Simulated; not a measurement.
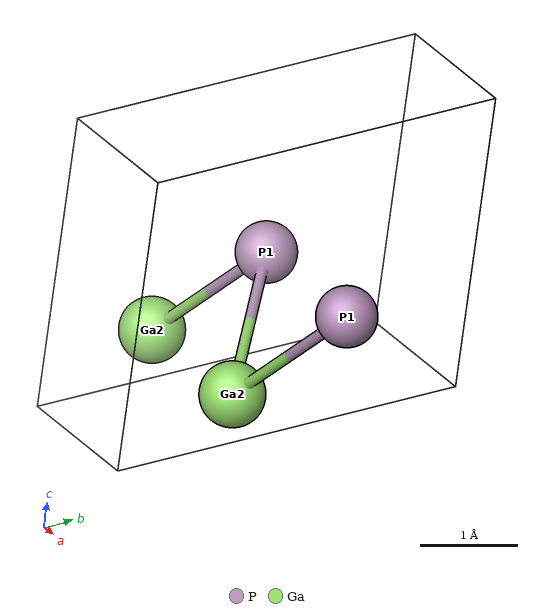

**Figure 1.** The structure (ball-and-stick view of the reduced cell, repeated 2 × 1 × 1, seen slightly off an axis; atoms are numbered from 1 in the order of the input). An atom can appear more than once, as a periodic image. Near neighbours in the periodic cell (some may lie outside the picture): P has 4 Ga at 2.37 to 2.38 Å; Ga has 4 P at 2.37 to 2.38 Å.

# Single-point calculation of GaP

System: GaP (2 atoms in the cell).
Method: DFT PBE, scalar-relativistic, plane waves, PAW, no spin polarisation.

The structure derives from an entry of the Crystallography Open Database. It belongs to a series of runs on one base structure; here: band edges of the strained film's bulk. Figures and captions count atoms from 1; the log counts them from 0 in places.

## Output
```
Engine: dft, x86_64-unknown-linux-gnu
Pseudopotentials: kind: paw
Pseudopotential: P, paw, valence charge 5, recommended cutoff 420 eV (normal), P.paw
Pseudopotential: Ga, paw, valence charge 13, recommended cutoff 420 eV (normal), Ga.paw
Functional definition: PBE
  parameter kappa = 0.804
  parameter beta = 0.06672455060314922
  exchange = pbe_x(kappa = kappa, mu = beta*pi^2/3)
  correlation = pbe_c(beta = beta)
Crystal: 2 atoms, lattice volume = 41.298 Å³
Basis set: ecut = 420 eV, 845 PW (Γ), exchange–correlation on 54×54×54 points (8 copies of the dense FFT grid, shifted against one another)
Bands: 13, of which v1, the nominal top of the filled ones, is band 9 counted from 1 (8 counted from 0)
Symmetry: 2 space group operations
Space group: Cm (ITA 8), of the structure as read, at distance tolerance 3.5e-5 Å
k-points: 185 of 648 (time reversal used)
Non-local potential: P, projectors of the file, l = 0: 2, l = 1: 2, l = 2: 2
Non-local potential: Ga, projectors of the file, l = 0: 2, l = 1: 2, l = 2: 3, l = 3: 1
PAW form: soft (Blöchl's): semilocal exchange-correlation on the pseudo side does not see the compensation charge
PAW one-centre angular grid: P, 110 points (default); XC on 64 Gauss nodes
PAW one-centre angular grid: Ga, 590 points (default); XC on 64 Gauss nodes
Initial density: superposition of atomic densities (neutral atoms: chi_scale 0, normalization atom), corrected by the library's trained network
Initial wavefunctions: pseudopotential atomic-orbital guess
Functional: x = pbe(κ = 0.804, μ = 0.2195149727645171), c = pbe(β = 0.06672455060314922)
SCF iter   1: F=—  HF=-4539.557627 eV  |F-HF|=—  |Δ(HF+E_count)|=         —  Δρ=1.59e-3  dr2=1.47e-3  ethr=1.77e-3  ⟨swp⟩=6.6  Hψ=16479  notcnv=0
preconditioner: auto → none  [insulator: Δε(μ)=1.575 eV  Ē_g=15.426 eV  σ=0.020 eV  W_gap=1.00  n_scr=14 (ndim 8)  ℏωp=24.5 eV  f_vac=0.015  D(μ)=0.00/eV (n_scr^D=0)  ε∞_Penn≈3.5]
SCF iter   2: F=—  HF=-4539.556790 eV  |F-HF|=—  |Δ(HF+E_count)|=   8.38e-4  Δρ=1.22e-3  dr2=4.41e-4  ethr=8.16e-6  ⟨swp⟩=2.5  Hψ=6435  notcnv=0
SCF iter   3: F=—  HF=-4539.556614 eV  |F-HF|=—  |Δ(HF+E_count)|=   1.76e-4  Δρ=3.76e-4  dr2=5.20e-5  ethr=2.45e-6  ⟨swp⟩=2.0  Hψ=4719  notcnv=0
SCF iter   4: F=—  HF=-4539.556662 eV  |F-HF|=—  |Δ(HF+E_count)|=   4.81e-5  Δρ=1.07e-4  dr2=3.62e-6  ethr=2.89e-7  ⟨swp⟩=3.0  Hψ=4076  notcnv=0
SCF iter   5: F=—  HF=-4539.556665 eV  |F-HF|=—  |Δ(HF+E_count)|=   2.99e-6  Δρ=3.04e-5  dr2=3.62e-7  ethr=2.01e-8  ⟨swp⟩=2.0  Hψ=4065  notcnv=0
SCF iter   6: F=-4539.556666 eV  HF=-4539.556666 eV  |F-HF|=2.19e-8  |Δ(HF+E_count)|=   3.93e-7  Δρ=9.64e-6  dr2=2.33e-8  ethr=5.56e-10  ⟨swp⟩=10.9  Hψ=18560  notcnv=0
SCF 1 converged in 6 iterations: F = -4539.556666 eV  dr2 = 2.33e-8
  greatest PAW one-centre occupation: 0.994 electrons in one spin orbital (limit 2), on the Ga atom at site 1 (counted from 0), in its partial waves of l = 2
NSCF: frozen V_eff on 68 k-points
NSCF: frozen V_eff on 68 k-points
NSCF: frozen V_eff on 68 k-points
NSCF: frozen V_eff on 68 k-points
NSCF: frozen V_eff on 68 k-points
NSCF: frozen V_eff on 68 k-points
NSCF: frozen V_eff on 2 k-points
NSCF: frozen V_eff on 22 k-points
NSCF: frozen V_eff on 46 k-points
NSCF: frozen V_eff on 41 k-points
NSCF: frozen V_eff on 17 k-points
NSCF: frozen V_eff on 17 k-points
NSCF: frozen V_eff on 3 k-points
SCF converged after 6 iterations
Free energy (F): -4539.556666 eV
Harris-Foulkes:  -4539.556666 eV  (|F-HF|=2.19e-8)
Internal energy: -4539.556666 eV  (E = F + TS)
E sigma→0 (E₀):  -4539.556666 eV
Fermi energy:    7.650225 eV
--- Per-component energies (eV) ---
  E_band       = -61.887544
  E_kinetic    = 185.685468
  E_local      = -2213.828234  (includes V_loc(G=0)·N_el)
  E_nonlocal   = 458.825254
  E_hartree    = 1022.635667
  E_xc         = -130.467353
  E_vxc        = -118.616393  (∫ρ·V_xc dr)
  E_paw        = -2558.483630  (= ΣΔE_a)
  E_vpaw       = -419.218583  (= ΣTr[D̂ρ^β])
  E_aug_tail   = -0.000098  (compensation charges beyond the density's cutoff)
  E_ewald      = -1303.923740
  E_smearing   = -0.000000  (= −TS)
  E_closure    = -0.000000  (closes the sum)
  Σ components = -4539.556666   (vs F -4539.556666, Δ=0.00e0)
--- Forces (eV/Å), atoms counted from 1 ---
  atom   1  P     -0.00000043    -0.00000025     0.00031277
  atom   2  Ga     0.00000062     0.00000036    -0.00031120
  max |Σ_I F_I| component: 1.57e-6 eV/Å
--- Stress (GPa, compression-positive) ---
        1.231902      -0.004160       0.000188
       -0.004160       1.236705       0.000109
        0.000188       0.000109      -0.001038
  P = ⅓ Tr σ = 0.8225 GPa (8.225 kbar)
--- Band table (eV; the first three rows and the last of 185) ---
  k-point 0: bands = ["-7.6640", "-7.6638", "-7.6634", "-7.5702", "-7.5701", "-5.5085", "6.7879", "6.8580", "6.8582", "8.4942", "10.6588", "10.7611", "10.7625"]
  k-point 1: bands = ["-7.6755", "-7.6597", "-7.6596", "-7.5702", "-7.5701", "-5.3146", "5.1525", "6.6415", "6.6419", "9.2303", "11.0937", "11.0950", "11.1843"]
  k-point 2: bands = ["-7.7025", "-7.6506", "-7.6504", "-7.5690", "-7.5689", "-4.7659", "2.9537", "6.2290", "6.2297", "9.0008", "11.5896", "11.5904", "13.0343"]
  k-point 184: bands = ["-7.7416", "-7.6392", "-7.6362", "-7.5651", "-7.5637", "-3.4103", "0.3756", "5.0378", "5.5556", "9.0803", "11.3214", "11.9098", "15.2303"]
```

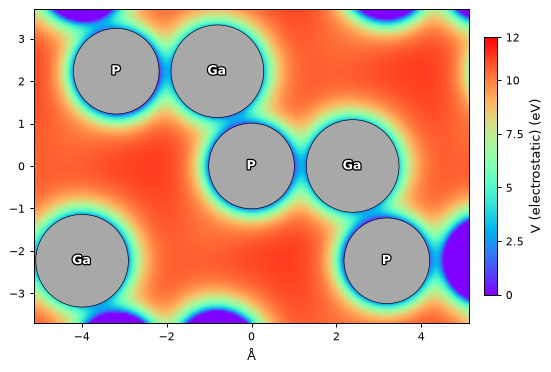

**Figure 2.** Electrostatic potential (local pseudopotential plus Hartree) felt by an electron on the (110) plane of the conventional cell. Grey discs, where drawn, cover atomic cores. The section cuts through P and Ga sites. Outside the cores the potential energy rises away from the atoms and is highest about 2.3 Å from the nearest atoms; outside the discs it spans about 10 eV, and its zero is arbitrary. The fields are those of the smooth PAW valence density.

This output came from the following input.

## Input file
```yaml
crystal:
  lattice:
    - [3.8677060598, -8.7e-09, 0.0003413696]
    - [-1.9338530374, 3.3495317152, 0.0]
    - [1.9341357284, 1.1166737834, 3.1880595292]
  atoms:
    - { symbol: P, position: [-0.000824905, 0.4995875475, 0.5012344987] }
    - { symbol: Ga, position: [0.500824905, 0.2504124525, 0.2487655013] }
basis:
  ecutwfc: 420
kpoints:
  mp_grid: { grid: [9, 9, 8] }
  band_path: { path: [VBM, CBM], npoints: 2 }
hamiltonian:
  xc: pbe
scf:
  occupations: { method: gaussian, width: 0.02 }
output:
  forces: true
  stress: true
  eigenvalues: true
  write_density: true
  write_potential: true
  elf: true
  volumetric_format: npy
```

Run as:
```bash
dft run input.yaml --threads 1 --pin off --max-ram 2560MiB --backend cpu --events-out ev --progress --plain --runs-dir out
```

## Results in brief

```csv
quantity,value
outcome,converged
space group (tolerance 0.01 Å),R3m (160)
electrons treated,18
free energy,−4539.5567 eV
Fermi energy,7.650 eV
gap on the k-point mesh,1.58 eV
gap on the band path,1.56 eV
pressure,0.82 GPa
largest force (length of the vector),under 0.001 eV/Å
hardware,"1 thread of AMD EPYC (Zen 3), 32 GiB of memory available, shared host"
wall time,16 s
peak memory,0.46 GiB
```
